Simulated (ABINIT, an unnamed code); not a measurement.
## BeTe (F-43m): G0W0 on several meshes in ABINIT

How does the mesh move the gap of BeTe (F-43m)?

Method: PBE and many-body steps on it, plane waves, in ABINIT 10.8.3.

## 1. The structure

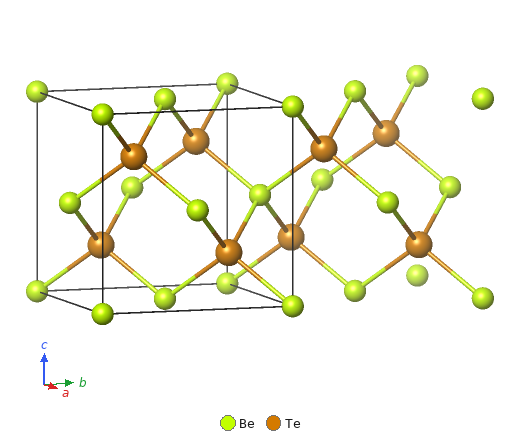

Start, viewed slightly off an axis; beryllium green, tellurium orange. 1×2×1 cells are drawn. This picture shows the conventional cell, with its axes. Bonds to atoms that aren't drawn are left out. Some periodic images of atoms are drawn too.

The cell and positions are those that the Materials Project relaxed with its own functionals (PBE, PBE+U or r2SCAN), kept fixed. Spin-orbit coupling is left out unless a step names it.

## 2. Empty states on the mesh, 6×6×6 mesh, 429 bands

This step: ABINIT 10.8.3; DFT, PBE, plane waves, norm-conserving pseudopotentials.

The sums over transitions need many empty states on a uniform mesh; this step solves for them.

File run.abi:

```
acell 3*1.0 Angstrom
rprim 
  -0.000000000000 2.831458787600 2.831458787600
  2.831458787600 0.000000000000 2.831458787600
  2.831458787600 2.831458787600 0.000000000000
ntypat 2
znucl 4 52
natom 2
typat 1 2
xred 
  0.000000000000 0.000000000000 0.000000000000
  0.750000000000 0.750000000000 0.750000000000
pp_dirpath "pseudos"
pseudos "Be.upf, Te.upf"
ecut 49
ngkpt 6 6 6
nshiftk 1
shiftk 0 0 0
kptopt 1
chksymbreak 0
irdden 1
istwfk *1
nband 429
prtvol 0
optdriver 6
gwr_task "HDIAGO"
paral_kgb 0
occopt 1
indata_prefix "in"
outdata_prefix "out"
tmpdata_prefix "tmp"
```

Launch:

```bash
$ OMP_NUM_THREADS=1 mpirun -n 8 abinit run.abi > log
```

The program printed:

```text
.Version 10.8.3 of ABINIT. v10.8.2 released Aug 2026.

 Symmetries : space group F-4 3 m (#216); Bravais cF (face-center cubic)
[... echo of the input left out ...]
== DATASET  1 ==================================================================
-   mpi_nproc: 8, omp_nthreads: 1 (-1 if OMP is not activated)

--- !DatasetInfo
iteration_state: {dtset: 1, }
dimensions: {natom: 2, nkpt: 16, mband: 429, nsppol: 1, nspinor: 1, nspden: 1, mpw: 5040, }
cutoff_energies: {ecut:  49.0, pawecutdg:  -1.0, }
[...]
Indirect band gap semiconductor
 Fundamental gap:     2.027 (eV)
   VBM:     5.603 (eV) at k: [ 0.0000E+00,  0.0000E+00,  0.0000E+00]
   CBM:     7.630 (eV) at k: [ 5.0000E-01,  5.0000E-01,  0.0000E+00]
 Direct gap:         3.644 (eV) at k: [ 0.0000E+00,  0.0000E+00,  0.0000E+00]

== END DATASET(S) ==============================================================
================================================================================

 -outvars: echo values of variables after computation  --------
           etotal      0.0000000000E+00
            nband         429
             nkpt          16
          spgroup         216
 [... the other variables as echoed above ...]

 Calculation completed.
```

Wall time 4.9 min (8 MPI ranks of Arm Neoverse N1, shared host); peak memory 11 GiB; 39 min of CPU time.

Numbers from this step:

```
gap                                                           : 2.027 eV
k of the valence top                                          : 0, 0, 0
k of the conduction bottom                                    : 0.5, 0.5, 0
least direct gap                                              : 3.644 eV
k points computed                                             : 16
lowest point of the top converged band, above the valence top : 236.4111 eV
```

On this mesh the gap is 2.027 eV.

The density comes from a self-consistent run that is not shown.

## 3. Screening, 6×6×6 mesh, 180 bands, screening to 212.2 eV

The RPA dielectric matrix is built and inverted for each q.

This step: RPA screening on PBE, plane waves, norm-conserving pseudopotentials.

Changes to run.abi since step 2:

```diff
@@ -20,10 +20,11 @@
 chksymbreak 0
-irdden 1
 istwfk *1
-nband 429
-prtvol 0
-optdriver 6
-gwr_task "HDIAGO"
-paral_kgb 0
 occopt 1
+irdwfk 1
+optdriver 3
+nband 180
+ecuteps 7.8
+inclvkb 2
+awtr 1
+symchi 1
 indata_prefix "in"
```

The program printed:

```text
.Version 10.8.3 of ABINIT. v10.8.2 released Aug 2026.

 Symmetries : space group F-4 3 m (#216); Bravais cF (face-center cubic)
[... echo of the input left out ...]
== DATASET  1 ==================================================================
-   mpi_nproc: 8, omp_nthreads: 1 (-1 if OMP is not activated)

--- !DatasetInfo
iteration_state: {dtset: 1, }
dimensions: {natom: 2, nkpt: 16, mband: 180, nsppol: 1, nspinor: 1, nspden: 1, mpw: 5040, }
cutoff_energies: {ecut:  49.0, pawecutdg:  -1.0, }
electrons: {nelect:   2.80000000E+01, charge:   0.00000000E+00, occopt:   1.00000000E+00, tsmear:   1.00000000E-02, }

 SCREENING: Calculation of the susceptibility and dielectric matrices

 Based on a program developped by R.W. Godby, V. Olevano, G. Onida, and L. Reining.
 Incorporated in ABINIT by V. Olevano, G.-M. Rignanese, and M. Torrent.
.Using double precision arithmetic ; gwpc =  8

[... cell and pseudopotentials left out ...]
--------------------------------------------------------------------------------

 ==== K-mesh for the wavefunctions ====
 Number of points in the irreducible wedge :    16
[... list of points left out ...]
 Together with 24 symmetry operations and time-reversal symmetry
 yields   216 points in the full Brillouin Zone.

 ==== Q-mesh for the screening function ====
 Number of points in the irreducible wedge :    16
[... list of points left out ...]
 Together with 24 symmetry operations and time-reversal symmetry
 yields   216 points in the full Brillouin Zone.

 setmesh: FFT mesh size selected  =    36x   36x   36
          total number of points  =        46656

 vcoul_init : cutoff-mode = AUXILIARY_FUNCTION
 q-points for optical limit:   1
     1)      0.000010    0.000020    0.000030

- screening: taking advantage of time-reversal symmetry
- Maximum band index for partially occupied states nbvw = 14
- Remaining bands to be divided among processors   nbcw = 166
- Number of bands treated by each node ~20

 Number of electrons calculated from density =   28.0000; Expected =   28.0000
 average of density, n =  0.091390
 r_s =    1.3772
 omega_plasma =   29.1612 [eV]

 calculating chi0 at frequencies [eV] :
  1    0.000000E+00    0.000000E+00
  2    0.000000E+00    2.916124E+01

--------------------------------------------------------------------------------
  q-point number  1        q = ( 0.000000, 0.000000, 0.000000) [r.l.u.]
--------------------------------------------------------------------------------
[... chi0 elements left out ...]
 For q-point:  0.000010 0.000020 0.000030
  dielectric constant =   7.3312
  dielectric constant without local fields =   8.4843

  Average fulfillment of the sum rule on Im[epsilon] for q-point    1 :     73.99  [%]
[... wings left out ...]
  q-point number  2        q = ( 0.166667, 0.000000, 0.000000) [r.l.u.]
--------------------------------------------------------------------------------
[... chi0 elements left out ...]
  Average fulfillment of the sum rule on Im[epsilon] for q-point    2 :     82.50  [%]

 [... 14 further q-points ...]
```

Elapsed: 17 min, on 8 MPI ranks; peak memory 4.6 GiB.

This step gave:

| Quantity | Value |
| --- | --- |
| ε∞ with local fields, on this mesh, along the program's q direction | 7.331 |
| the same without local fields | 8.484 |
| plasma frequency | 29.16 eV |
| plane waves in the screening matrix | 331 |

Local fields lower ε∞ by 14 %.

## 4. 6×6×6

The self-energy is evaluated for the states that the input lists, and the levels follow from it, in one-shot runs by the linearised quasiparticle equation.

This step: G0W0 on PBE, plane waves, norm-conserving pseudopotentials.

Changes to run.abi since step 3:

```diff
@@ -23,8 +23,17 @@
 irdwfk 1
-optdriver 3
+optdriver 4
 nband 180
+gwcalctyp 0
+ecutsigx 49
+symsigma 1
+nkptgw 2
+kptgw 
+  0.0000000000 0.0000000000 0.0000000000
+  0.5000000000 0.5000000000 0.0000000000
+bdgw 
+  12 17
+  13 16
 ecuteps 7.8
-inclvkb 2
-awtr 1
-symchi 1
+irdscr 1
+ppmodel 1
 indata_prefix "in"
```

The program printed:

```text
.Version 10.8.3 of ABINIT. v10.8.2 released Aug 2026.

 Symmetries : space group F-4 3 m (#216); Bravais cF (face-center cubic)
[... echo of the input left out ...]
== DATASET  1 ==================================================================
-   mpi_nproc: 8, omp_nthreads: 1 (-1 if OMP is not activated)

--- !DatasetInfo
iteration_state: {dtset: 1, }
dimensions: {natom: 2, nkpt: 16, mband: 180, nsppol: 1, nspinor: 1, nspden: 1, mpw: 5040, }
cutoff_energies: {ecut:  49.0, pawecutdg:  -1.0, }
electrons: {nelect:   2.80000000E+01, charge:   0.00000000E+00, occopt:   1.00000000E+00, tsmear:   1.00000000E-02, }

 SIGMA: Calculation of the GW corrections

 Based on a program developped by R.W. Godby, V. Olevano, G. Onida, and L. Reining.
 Incorporated in ABINIT by V. Olevano, G.-M. Rignanese, and M. Torrent.
.Using double precision arithmetic ; gwpc =  8

[... cell and pseudopotentials left out ...]
--------------------------------------------------------------------------------

 ==== K-mesh for the wavefunctions ====
 Number of points in the irreducible wedge :    16
[... list of points left out ...]
 Together with 24 symmetry operations and time-reversal symmetry
 yields   216 points in the full Brillouin Zone.

 ==== Q-mesh for screening function ====
 Number of points in the irreducible wedge :    16
[... list of points left out ...]
 Together with 24 symmetry operations and time-reversal symmetry
 yields   216 points in the full Brillouin Zone.

 vcoul_init : cutoff-mode = AUXILIARY_FUNCTION
 q-points for optical limit:   1
     1)      0.000010    0.000020    0.000030
 setmesh: FFT mesh size selected  =    48x   48x   48
          total number of points  =       110592

 Number of electrons calculated from density =   28.0000; Expected =   28.0000
 average of density, n =  0.091390
 r_s =    1.3772
 omega_plasma =   29.1612 [eV]

 === KS Band Gaps ===
  >>>> For spin  1
   Minimum direct gap =   3.6438 [eV], located at k-point      :   0.0000  0.0000  0.0000
   Fundamental gap    =   2.0272 [eV], Top of valence bands at :   0.0000  0.0000  0.0000
                                       Bottom of conduction at :   0.5000  0.5000  0.0000
 SIGMA fundamental parameters:
 PLASMON POLE MODEL  1
 number of plane-waves for SigmaX                 5029
 number of plane-waves for SigmaC and W            331
 number of plane-waves for wavefunctions          5029
 number of bands                                   180
 number of independent spin polarizations            1
 number of spinorial components                      1
 number of k-points in IBZ                          16
 number of q-points in IBZ                          16
 number of symmetry operations                      24
 number of k-points in BZ                          216
 number of q-points in BZ                          216
 number of frequencies for dSigma/dE                 9
 frequency step for dSigma/dE [eV]                0.25
 number of omega for Sigma on real axis              0
 max omega for Sigma on real axis  [eV]           0.00
 zcut for avoiding poles [eV]                     0.10

 EPSILON^-1 parameters (SCR file):
 dimension of the eps^-1 matrix on file            331
 dimension of the eps^-1 matrix used               331
 number of plane-waves for wavefunctions          5029
 number of bands                                   180
 number of q-points in IBZ                          16
 number of frequencies                               2
 number of real frequencies                          1
 number of imag frequencies                          1

 matrix elements of self-energy operator (all in [eV])

 Perturbative Calculation

--- !SelfEnergy_ee
iteration_state: {dtset: 1, }
kpoint     : [   0.000,    0.000,    0.000, ]
spin       : 1
KS_gap     :    3.644
QP_gap     :    4.727
Delta_QP_KS:    1.083
data: !SigmaeeData |
     Band     E0 <VxcDFT>   SigX SigC(E0)      Z dSigC/dE  Sig(E)    E-E0       E
       12   5.603 -13.358 -15.092   0.681   0.804  -0.244 -14.204  -0.846   4.756
       13   5.603 -13.358 -15.092   0.681   0.804  -0.244 -14.204  -0.846   4.756
       14   5.603 -13.358 -15.092   0.681   0.804  -0.244 -14.204  -0.846   4.756
       15   9.247 -10.418  -5.939  -4.185   0.803  -0.245 -10.182   0.237   9.483
       16   9.247 -10.418  -5.939  -4.185   0.803  -0.245 -10.182   0.237   9.483
       17   9.247 -10.418  -5.939  -4.185   0.803  -0.245 -10.182   0.237   9.483

--- !SelfEnergy_ee
iteration_state: {dtset: 1, }
kpoint     : [   0.500,    0.500,    0.000, ]
spin       : 1
KS_gap     :    4.605
QP_gap     :    5.616
Delta_QP_KS:    1.010
data: !SigmaeeData |
     Band     E0 <VxcDFT>   SigX SigC(E0)      Z dSigC/dE  Sig(E)    E-E0       E
       13   3.025 -11.867 -14.660   1.515   0.790  -0.266 -12.877  -1.010   2.015
       14   3.025 -11.867 -14.660   1.515   0.790  -0.266 -12.877  -1.010   2.015
       15   7.630  -8.969  -5.172  -3.797   0.817  -0.224  -8.969   0.000   7.630
       16   8.313  -9.819  -5.887  -3.842   0.811  -0.233  -9.747   0.073   8.385

== END DATASET(S) ==============================================================
================================================================================

 -outvars: echo values of variables after computation  --------
           etotal      0.0000000000E+00
            nband         180
             nkpt          16
          spgroup         216
 [... the other variables as echoed above ...]

 Calculation completed.
```

Elapsed: 57 s, on 8 MPI ranks; peak memory 4.1 GiB.

This step gave:

- G0W0 gap on the points computed: 2.874 eV
- starting gap on the mesh: 2.027 eV
- k of the valence top: 0, 0, 0
- k of the conduction bottom: 0.5, 0.5, 0
- Z at the valence top: 0.804
- Z at the conduction bottom: 0.817
- least direct G0W0 gap on the computed points: 4.727 eV

The gap on the mesh goes from 2.03 eV to 2.87 eV, a correction of +0.85 eV.

## 5. Empty states on the mesh, 4×4×4 mesh, 188 bands

This step: DFT, PBE, plane waves, norm-conserving pseudopotentials.

Changes to run.abi since step 4:

```diff
@@ -15,3 +15,3 @@
 ecut 49
-ngkpt 6 6 6
+ngkpt 4 4 4
 nshiftk 1
@@ -20,20 +20,10 @@
 chksymbreak 0
+irdden 1
 istwfk *1
+nband 188
+prtvol 0
+optdriver 6
+gwr_task "HDIAGO"
+paral_kgb 0
 occopt 1
-irdwfk 1
-optdriver 4
-nband 180
-gwcalctyp 0
-ecutsigx 49
-symsigma 1
-nkptgw 2
-kptgw 
-  0.0000000000 0.0000000000 0.0000000000
-  0.5000000000 0.5000000000 0.0000000000
-bdgw 
-  12 17
-  13 16
-ecuteps 7.8
-irdscr 1
-ppmodel 1
 indata_prefix "in"
```

The program printed:

```text
[banner, memory and clock lines left out]
.Version 10.8.3 of ABINIT. v10.8.2 released Aug 2026.

 Symmetries : space group F-4 3 m (#216); Bravais cF (face-center cubic)
[... echo of the input left out ...]
== DATASET  1 ==================================================================
-   mpi_nproc: 8, omp_nthreads: 1 (-1 if OMP is not activated)

--- !DatasetInfo
iteration_state: {dtset: 1, }
dimensions: {natom: 2, nkpt: 8, mband: 188, nsppol: 1, nspinor: 1, nspden: 1, mpw: 5044, }
cutoff_energies: {ecut:  49.0, pawecutdg:  -1.0, }
[...]
Integrated=    2.8000E+01

 === KS gaps after direct diagonalization ===
 Indirect band gap semiconductor
 Fundamental gap:     2.027 (eV)
   VBM:     5.603 (eV) at k: [ 0.0000E+00,  0.0000E+00,  0.0000E+00]
   CBM:     7.630 (eV) at k: [ 5.0000E-01,  5.0000E-01,  0.0000E+00]
 Direct gap:         3.644 (eV) at k: [ 0.0000E+00,  0.0000E+00,  0.0000E+00]

== END DATASET(S) ==============================================================

 -outvars: echo values of variables after computation  --------
           etotal      0.0000000000E+00
            nband         188
             nkpt           8
          spgroup         216
 [... the other variables as echoed above ...]

 Calculation completed.
```

Run time: 3.9 min. Hardware: 8 MPI ranks; peak memory 11 GiB; 31 min of CPU time.

This step gave:

* gap: 2.027 eV
* k of the valence top: 0, 0, 0
* k of the conduction bottom: 0.5, 0.5, 0
* least direct gap: 3.644 eV
* k points computed: 8
* lowest point of the top converged band, above the valence top: 120.9165 eV

On this mesh the gap is 2.027 eV.

[end of part 1 of 2]

[Paths, hosts, dates, memory and timing lines, banners, echoed tables and standing remarks are left out of the program output.]

[Logs are printed without paths, hosts, clocks, repeated set-up lines and the standing remarks that a program may print on its own settings, such as how far it seeks lower states.]

[Runs of the session that timed out or met a known fault of the program may be left out.]

[Hosts, paths, dates, database ids (printed as entryN), source tags and the programs' standing remarks are cut or masked in the printed files.]

[G0W0 gaps are taken among the corrected bands and points alone; a level outside them can change the order at an edge.]

[Where the unnamed code stands beside ABINIT at settings called matched, ABINIT's density can come from a denser mesh and the files from another edition; pairs whose starting gaps differed by over 0.03 eV were left out, so agreement reads better than it is.]
